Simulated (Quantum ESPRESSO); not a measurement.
# MgSe (Fm-3m): cell and dielectric tensors by ph.x

Aim: the relaxed cell of MgSe (Fm-3m) and its electronic and static dielectric tensors, which screen a charged defect from its periodic copies.

Calculated with Quantum ESPRESSO 7.5; Quantum ESPRESSO plane-wave DFT, PBEsol, GBRV 1.5 PBEsol potentials.

## 1. Set-up

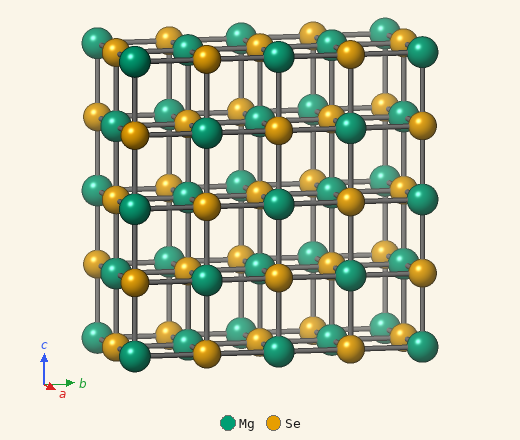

The starting structure, seen slightly off an axis (magnesium teal, selenium orange). 1×2×2 cells are drawn. This picture shows the conventional cell, with its axes. Some periodic images of atoms are drawn too.

## 2. Relaxing cell and atoms

Linear response needs a structure at rest, so cell and atoms are relaxed first, and a last SCF run takes the basis of the final cell.

The input, pw.in:

```
&CONTROL
  calculation = 'vc-relax'
  prefix = 'pwscf'
  outdir = './tmp'
  pseudo_dir = './pseudo'
  tprnfor = .true.
  tstress = .true.
  disk_io = 'low'
  nstep = 70
  forc_conv_thr = 0.00019
  etot_conv_thr = 0.0001
/
&SYSTEM
  ibrav = 0
  nat = 2
  ntyp = 2
  ecutwfc = 40
  ecutrho = 324
  nbnd = 12
  occupations = 'fixed'
/
&ELECTRONS
  conv_thr = 2d-09
  electron_maxstep = 100
  mixing_beta = 0.5
/
&IONS
  ion_dynamics = 'bfgs'
/
&CELL
  press_conv_thr = 0.3
/
ATOMIC_SPECIES
Mg    24.3050 mg_pbesol_v1.4.uspp.F.UPF
Se    78.9710 se_pbesol_v1.uspp.F.UPF
CELL_PARAMETERS angstrom
   0.0000000000    2.7337235000    2.7337235000
   2.7337235000    0.0000000000    2.7337235000
   2.7337235000    2.7337235000    0.0000000000
ATOMIC_POSITIONS angstrom
Mg     0.0000000000    0.0000000000    0.0000000000
Se     2.7337235000    2.7337235000    2.7337235000
K_POINTS automatic
8 8 8 0 0 0
```

Started as:

```bash
OMP_NUM_THREADS=1 mpirun -n 4 pw.x -nk 4 -in pw.in > pw.out
```

The program printed:

```text
[shortened: banners, details of potentials and solvers, and blank lines are left out]
     Message from routine setup:
     using ibrav=0 with symmetry is DISCOURAGED, use correct ibrav instead
     K-points division:     npool     =       4
     G-vector sticks info
     bravais-lattice index     =            0
     lattice parameter (alat)  =       7.3058  a.u.
     unit-cell volume          =     275.7340 (a.u.)^3
     number of atoms/cell      =            2
     number of atomic types    =            2
     number of electrons       =        16.00
     number of Kohn-Sham states=           12
     kinetic-energy cutoff     =      40.0000  Ry
     charge density cutoff     =     324.0000  Ry
     scf convergence threshold =      2.0E-09
     mixing beta               =       0.5000
     number of iterations used =            8  plain     mixing
     energy convergence thresh.=      1.0E-04
     force convergence thresh. =      1.9E-04
     press convergence thresh. =      3.0E-01
     Exchange-correlation= SLA  PW   PSX  PSC
                           (   1   4  10   8   0   0   0)
     nstep                     =           70
     crystal axes: (cart. coord. in units of alat)
               a(1) = (   0.000000   0.707107   0.707107 )
               a(2) = (   0.707107   0.000000   0.707107 )
               a(3) = (   0.707107   0.707107   0.000000 )
     PseudoPot. # 1 for Mg read from file:
     mg_pbesol_v1.4.uspp.F.UPF
     Pseudo is Ultrasoft, Zval = 10.0
[...]
PseudoPot. # 2 for Se read from file:
     se_pbesol_v1.uspp.F.UPF
     Pseudo is Ultrasoft + core correction, Zval =  6.0
[...]
atomic species   valence    mass     pseudopotential
     Mg               10.00    24.30500     Mg( 1.00)
     Se                6.00    78.97100     Se( 1.00)
     48 Sym. Ops., with inversion, found
     site n.     atom                  positions (alat units)
         1        Mg     tau(   1) = (   0.0000000   0.0000000   0.0000000  )
         2        Se     tau(   2) = (   0.7071068   0.7071068   0.7071068  )
     number of k points=    29
                       cart. coord. in units 2pi/alat
        k(    1) = (   0.0000000   0.0000000   0.0000000), wk =   0.0039062
        k(    2) = (   0.0883883   0.0883883  -0.0883883), wk =   0.0312500
[...]
Dense  grid:    27317 G-vectors     FFT dimensions: (  45,  45,  45)
     Smooth grid:     9409 G-vectors     FFT dimensions: (  30,  30,  30)
     starting charge      15.6997, renormalised to      16.0000
     Self-consistent Calculation
     iteration #  1     ecut=    40.00 Ry     beta= 0.50
     total energy              =    -168.58687273 Ry
     estimated scf accuracy    <       0.14055844 Ry
     iteration #  2     ecut=    40.00 Ry     beta= 0.50
[...]
total energy              =    -168.60614735 Ry
     estimated scf accuracy    <       0.00000007 Ry
     iteration #  7     ecut=    40.00 Ry     beta= 0.50
[...]
k = 0.0000 0.0000 0.0000 (  1243 PWs)   bands (ev):
   -68.9675 -35.9224 -35.9224 -35.9224  -6.8968   6.0276   6.0276   6.0276
     8.4661  13.3736  13.3736  13.3737
          k = 0.0884 0.0884-0.0884 (  1203 PWs)   bands (ev):
   -68.9675 -35.9229 -35.9225 -35.9225  -6.7649   4.7933   5.9271   5.9271
     9.4485  13.0385  13.5985  13.5985
     [... the bands of further k-points are left out ...]
     highest occupied, lowest unoccupied level (ev):     6.0276    7.7800
!    total energy              =    -168.60614737 Ry
     estimated scf accuracy    <          4.3E-10 Ry
[...]
convergence has been achieved in   7 iterations
     Forces acting on atoms (cartesian axes, Ry/au):
     atom    1 type  1   force =     0.00000000    0.00000000   -0.00000000
     atom    2 type  2   force =    -0.00000000    0.00000000   -0.00000000
     Total force =     0.000000     Total SCF correction =     0.000000
          total   stress  (Ry/bohr**3)                   (kbar)     P=       -6.11
  -0.00004157  -0.00000000  -0.00000000           -6.11       -0.00       -0.00
  -0.00000000  -0.00004157  -0.00000000           -0.00       -6.11       -0.00
[...]
number of scf cycles    =   1
     number of bfgs steps    =   0
     enthalpy           new  =    -168.6061473729 Ry
     new trust radius        =       0.0034510186 bohr
[...]
new unit-cell volume =    274.87534 a.u.^3 (    40.73232 Ang^3 )
[...]
CELL_PARAMETERS (angstrom)
  -0.000000000   2.730882791   2.730882791
   2.730882791  -0.000000000   2.730882791
[...]
ATOMIC_POSITIONS (angstrom)
Mg               0.0000000000        0.0000000000       -0.0000000000
Se               2.7308827913        2.7308827913        2.7308827913
[...]
Self-consistent Calculation
[...]
k = 0.0000 0.0000 0.0000 (  1243 PWs)   bands (ev):
[...]
k = 0.0886 0.0886-0.0886 (  1203 PWs)   bands (ev):
[...]
[... the bands of further k-points are left out ...]
     highest occupied, lowest unoccupied level (ev):     6.1161    7.8806
!    total energy              =    -168.60620018 Ry
[...]
convergence has been achieved in   5 iterations
     Forces acting on atoms (cartesian axes, Ry/au):
[...]
Total force =     0.000000     Total SCF correction =     0.000000
          total   stress  (Ry/bohr**3)                   (kbar)     P=       -1.13
[...]
number of scf cycles    =   3
     number of bfgs steps    =   2
     enthalpy           old  =    -168.6061771886 Ry
     enthalpy           new  =    -168.6062001797 Ry
     CASE: enthalpy          _new < enthalpy          _old
     new trust radius        =       0.0019252896 bohr
[...]
new unit-cell volume =    273.11326 a.u.^3 (    40.47121 Ang^3 )
[...]
CELL_PARAMETERS (angstrom)
[...]
ATOMIC_POSITIONS (angstrom)
[...]
Self-consistent Calculation
[...]
c_bands:  1 eigenvalues not converged
[...]
End of self-consistent calculation
          k = 0.0000 0.0000 0.0000 (  1211 PWs)   bands (ev):
   -68.8435 -35.7990 -35.7990 -35.7990  -6.8413   6.1361   6.1361   6.1361
     8.6374  13.4790  13.4790  13.4790
          k = 0.0887 0.0887-0.0887 (  1185 PWs)   bands (ev):
   -68.8435 -35.7995 -35.7990 -35.7990  -6.7072   4.8955   6.0335   6.0335
     9.6158  13.1511  13.7094  13.7094
     [... the bands of further k-points are left out ...]
     highest occupied, lowest unoccupied level (ev):     6.1361    7.9033
!    total energy              =    -168.60619758 Ry
[...]
The total energy is the sum of the following terms:
     one-electron contribution =    -101.57891704 Ry
     hartree contribution      =      52.36910168 Ry
     xc contribution           =     -46.15635913 Ry
     ewald contribution        =     -73.24002309 Ry
     convergence has been achieved in   9 iterations
     Forces acting on atoms (cartesian axes, Ry/au):
     atom    1 type  1   force =    -0.00000000   -0.00000000    0.00000000
     atom    2 type  2   force =     0.00000000    0.00000000   -0.00000000
     Total force =     0.000000     Total SCF correction =     0.000000
          total   stress  (Ry/bohr**3)                   (kbar)     P=        0.01
   0.00000007  -0.00000000  -0.00000000            0.01       -0.00       -0.00
  -0.00000000   0.00000007  -0.00000000           -0.00        0.01       -0.00
[...]
JOB DONE.
```

The job ended after 14 s (4 MPI ranks of Arm Neoverse V1, shared host; peak memory 0.34 GiB; 58 s of CPU time).

The volume goes from 40.86 to 40.47 Å³, a change of -1.0 %.

## 3. Response to a field and to displacements

After an SCF run on the relaxed cell, ph.x solves the response to a uniform field (electronic tensor, Born charges) and to each displacement at the zone centre; dynmat.x imposes the sum rule and adds the polar modes' share, which gives the static tensor.

The input, pw.in:

```
&CONTROL
  calculation = 'scf'
  prefix = 'pwscf'
  outdir = './tmp'
  pseudo_dir = './pseudo'
  tprnfor = .true.
  disk_io = 'low'
/
&SYSTEM
  ibrav = 0
  nat = 2
  ntyp = 2
  ecutwfc = 40
  ecutrho = 324
  nbnd = 12
  occupations = 'fixed'
/
&ELECTRONS
  conv_thr = 2d-09
  electron_maxstep = 100
  mixing_beta = 0.5
/
ATOMIC_SPECIES
Mg    24.3050 mg_pbesol_v1.4.uspp.F.UPF
Se    78.9710 se_pbesol_v1.uspp.F.UPF
CELL_PARAMETERS angstrom
   0.0000000000    2.7250348619    2.7250348619
   2.7250348619    0.0000000000    2.7250348619
   2.7250348619    2.7250348619    0.0000000000
ATOMIC_POSITIONS angstrom
Mg     0.0000000000    0.0000000000    0.0000000000
Se     2.7250348619    2.7250348619    2.7250348619
K_POINTS automatic
8 8 8 0 0 0
```

The input, ph.in:

```
dielectric tensors
&INPUTPH
  prefix = 'pwscf'
  outdir = './tmp'
  tr2_ph = 1d-15
  epsil = .true.
  trans = .true.
  fildyn = 'dyn'
  alpha_mix(1) = 0.5
/
0.0 0.0 0.0
```

The input, dynmat.in:

```
&INPUT
  fildyn = 'dyn'
  asr = 'crystal'
  lperm = .true.
/
```

Started as:

```bash
OMP_NUM_THREADS=1 mpirun -n 4 pw.x -nk 4 -in pw.in > pw.out
OMP_NUM_THREADS=1 mpirun -n 4 ph.x -nk 4 -in ph.in > ph.out
OMP_NUM_THREADS=1 dynmat.x -in dynmat.in > dynmat.out
```

The program printed:

```text
[shortened: banners, details of potentials and solvers, and blank lines are left out]
[banner, memory and clock lines left out]
     ./tmp/pwscf.save/
     IMPORTANT: XC functional enforced from input :
     Exchange-correlation= PBESOL
                           (   1   4  10   8   0   0   0)
     Any further DFT definition will be discarded
     Please, verify this is what you really want
     G-vector sticks info
     Number and degeneracy of irreps per q-point
       N         xq(1)         xq(2)         xq(3)   N irreps
       1   0.000000000   0.000000000   0.000000000       2
        3   3
     Calculation of q =    0.0000000   0.0000000   0.0000000
     dielectric tensors
     bravais-lattice index     =            0
     lattice parameter (alat)  =       7.2826  a.u.
     unit-cell volume          =     273.1133 (a.u.)^3
     number of atoms/cell      =            2
     number of atomic types    =            2
     kinetic-energy cut-off    =      40.0000  Ry
     charge density cut-off    =     324.0000  Ry
     convergence threshold     =      1.0E-15
     beta                      =       0.5000
     number of iterations used =            4
     Exchange-correlation= PBESOL
                           (   1   4  10   8   0   0   0)
     crystal axes: (cart. coord. in units of alat)
               a(1) = (  0.0000  0.7071  0.7071 )
               a(2) = (  0.7071  0.0000  0.7071 )
               a(3) = (  0.7071  0.7071  0.0000 )
     Atoms inside the unit cell:
     site n.  atom      mass           positions (alat units)
        1  Mg     24.3050   tau(    1) = (    0.00000    0.00000    0.00000  )
        2  Se     78.9710   tau(    2) = (    0.70711    0.70711    0.70711  )
     Computing dynamical matrix for
                    q = (   0.0000000   0.0000000   0.0000000 )
     49 Sym.Ops. (with q -> -q+G )
     G cutoff =  435.2684  (  26813 G-vectors)     FFT grid: ( 45, 45, 45)
     G cutoff =  214.9474  (   9377 G-vectors)  smooth grid: ( 30, 30, 30)
     number of k points=    29
                       cart. coord. in units 2pi/alat
        k(    1) = (   0.0000000   0.0000000   0.0000000), wk =   0.0039062
        k(    2) = (   0.0883883   0.0883883  -0.0883883), wk =   0.0312500
[...]
PseudoPot. # 1 for Mg read from file:
     mg_pbesol_v1.4.uspp.F.UPF
     Pseudo is Ultrasoft, Zval = 10.0
[...]
PseudoPot. # 2 for Se read from file:
     se_pbesol_v1.uspp.F.UPF
     Pseudo is Ultrasoft + core correction, Zval =  6.0
[...]
Mode symmetry, O_h (m-3m)  point group:
     Electric field:
     Dielectric constant
     Born effective charges as d Force / d E
     Atomic displacements:
     There are    2 irreducible representations
     Representation     1      3 modes -  To be done
     Representation     2      3 modes -  To be done
     Alpha used in Ewald sum =   2.8000
     Electric Fields Calculation
      thresh= 1.000E-02 alpha_mix =  0.500 |ddv_scf|^2 =  2.013E-07
      thresh= 4.487E-05 alpha_mix =  0.500 |ddv_scf|^2 =  5.327E-09
      thresh= 7.298E-06 alpha_mix =  0.500 |ddv_scf|^2 =  5.650E-10
      thresh= 2.377E-06 alpha_mix =  0.500 |ddv_scf|^2 =  3.168E-12
      thresh= 1.780E-07 alpha_mix =  0.500 |ddv_scf|^2 =  5.451E-14
      thresh= 2.335E-08 alpha_mix =  0.500 |ddv_scf|^2 =  4.764E-15
      thresh= 6.902E-09 alpha_mix =  0.500 |ddv_scf|^2 =  1.729E-17
     End of electric fields calculation
          Dielectric constant in cartesian axis
          (       6.863071053      -0.000000000       0.000000000 )
          (      -0.000000000       6.863071053      -0.000000000 )
          (       0.000000000      -0.000000000       6.863071053 )
          Effective charges (d Force / dE) in cartesian axis without acoustic sum rule applied (asr)
           atom    1  Mg    Mean Z*:        2.43484
      Ex  (        2.43484       -0.00000       -0.00000 )
      Ey  (       -0.00000        2.43484       -0.00000 )
      Ez  (       -0.00000       -0.00000        2.43484 )
           atom    2  Se    Mean Z*:       -2.46363
      Ex  (       -2.46363        0.00000       -0.00000 )
      Ey  (        0.00000       -2.46363        0.00000 )
      Ez  (       -0.00000        0.00000       -2.46363 )
          Effective charges Sum: Mean:       -0.02879
             -0.02879       -0.00000       -0.00000
             -0.00000       -0.02879        0.00000
[...]
Effective charges (d Force / dE) in cartesian axis with asr applied:
           atom    1  Mg    Mean Z*:        2.44923
      E*x (        2.44923       -0.00000        0.00000 )
      E*y (       -0.00000        2.44923       -0.00000 )
      E*z (       -0.00000       -0.00000        2.44923 )
           atom    2  Se    Mean Z*:       -2.44923
      E*x (       -2.44923        0.00000       -0.00000 )
      E*y (        0.00000       -2.44923        0.00000 )
      E*z (        0.00000        0.00000       -2.44923 )
     Representation #   1 modes #   1   2   3
     Self-consistent Calculation
[...]
Self-consistent Calculation
      thresh= 1.000E-02 alpha_mix =  0.500 |ddv_scf|^2 =  1.585E-06
      thresh= 1.259E-04 alpha_mix =  0.500 |ddv_scf|^2 =  1.364E-07
      thresh= 3.693E-05 alpha_mix =  0.500 |ddv_scf|^2 =  2.344E-09
      thresh= 4.842E-06 alpha_mix =  0.500 |ddv_scf|^2 =  1.564E-10
      thresh= 1.251E-06 alpha_mix =  0.500 |ddv_scf|^2 =  1.441E-12
      thresh= 1.201E-07 alpha_mix =  0.500 |ddv_scf|^2 =  3.129E-14
      thresh= 1.769E-08 alpha_mix =  0.500 |ddv_scf|^2 =  1.242E-16
     End of self-consistent calculation
     Convergence has been achieved
     Number of q in the star =    1
     List of q in the star:
          1   0.000000000   0.000000000   0.000000000
          Dielectric constant in cartesian axis
          (       6.863071053      -0.000000000       0.000000000 )
          (      -0.000000000       6.863071053      -0.000000000 )
          (       0.000000000      -0.000000000       6.863071053 )
          Effective charges (d Force / dE) in cartesian axis without acoustic sum rule applied (asr)
           atom    1  Mg    Mean Z*:        2.43484
      Ex  (        2.43484       -0.00000       -0.00000 )
      Ey  (       -0.00000        2.43484       -0.00000 )
      Ez  (       -0.00000       -0.00000        2.43484 )
           atom    2  Se    Mean Z*:       -2.46363
      Ex  (       -2.46363        0.00000       -0.00000 )
      Ey  (        0.00000       -2.46363        0.00000 )
      Ez  (       -0.00000        0.00000       -2.46363 )
          Effective charges Sum: Mean:       -0.02879
             -0.02879       -0.00000       -0.00000
             -0.00000       -0.02879        0.00000
[...]
Effective charges (d Force / dE) in cartesian axis with asr applied:
           atom    1  Mg    Mean Z*:        2.44923
      E*x (        2.44923       -0.00000        0.00000 )
      E*y (       -0.00000        2.44923       -0.00000 )
      E*z (       -0.00000       -0.00000        2.44923 )
           atom    2  Se    Mean Z*:       -2.44923
      E*x (       -2.44923        0.00000       -0.00000 )
      E*y (        0.00000       -2.44923        0.00000 )
      E*z (        0.00000        0.00000       -2.44923 )
     Diagonalizing the dynamical matrix
     q = (    0.000000000   0.000000000   0.000000000 )
 **************************************************************************
     freq (    1) =      -0.372866 [THz] =     -12.437461 [cm-1]
     freq (    2) =      -0.372866 [THz] =     -12.437461 [cm-1]
     freq (    3) =      -0.372866 [THz] =     -12.437461 [cm-1]
     freq (    4) =       5.662168 [THz] =     188.869581 [cm-1]
     freq (    5) =       5.662168 [THz] =     188.869581 [cm-1]
     freq (    6) =       5.662168 [THz] =     188.869581 [cm-1]
 **************************************************************************
     Mode symmetry, O_h (m-3m)  point group:
     freq (   1-   3) =        -12.4  [cm-1]   --> T_1u G_15  G_4- I
     freq (   4-   6) =        188.9  [cm-1]   --> T_1u G_15  G_4- I
     INITIALIZATION:
     DIELECTRIC CONSTANT AND EFFECTIVE CHARGES:
     DYNAMICAL MATRIX:
      Additional routines
```

Run time: 74 s. Hardware: 4 MPI ranks; peak memory 0.45 GiB.

dynmat.x ends with

```
# mode   [cm-1]    [THz]      IR
    1      0.00    0.0000    0.0000
    2      0.00    0.0000    0.0000
    3      0.00    0.0000    0.0000
    4    189.31    5.6753    7.4467
    5    189.31    5.6753    7.4467
    6    189.31    5.6753    7.4467

Electronic dielectric permittivity tensor (relative, adimensional)
         6.863071   -0.000000    0.000000
        -0.000000    6.863071   -0.000000
         0.000000   -0.000000    6.863071

 ... with zone-center polar mode contributions
        17.813457    0.000000    0.000000
         0.000000   17.813457    0.000000
         0.000000    0.000000   17.813457
```

Electronic dielectric tensor:

```
6.86 0.00 0.00
0.00 6.86 0.00
0.00 0.00 6.86
```

Static dielectric tensor:

```
17.81  0.00  0.00
 0.00 17.81  0.00
 0.00  0.00 17.81
```

Optical modes at the zone centre without the long-range field (cm⁻¹): 189, 189, 189.

## 4. Results

- electronic dielectric constant, mean: 6.86
- static dielectric constant, mean: 17.81
- lowest optical mode: 189 cm⁻¹
- highest optical mode without the long-range field: 189 cm⁻¹

The electrons alone screen by 6.86 on average and the ions raise this to 17.81, so the ions give 61 % of the static constant. All optical modes are real, so the cell is stable against zone-centre distortions; other wavevectors weren't tested. Before the sum rule the lowest modes stood at -12 cm⁻¹, a measure of the numerical error of soft modes. A semilocal functional tends to give too large an electronic constant, the mesh wasn't converged for it, and all is harmonic and at 0 K.

[Logs are printed without paths, hosts, clocks, repeated set-up lines and the standing remarks that a program may print on its own settings, such as how far it seeks lower states.]

[Hosts, paths, dates, database ids (printed as entryN), source tags and the programs' standing remarks are cut or masked in the printed files.]
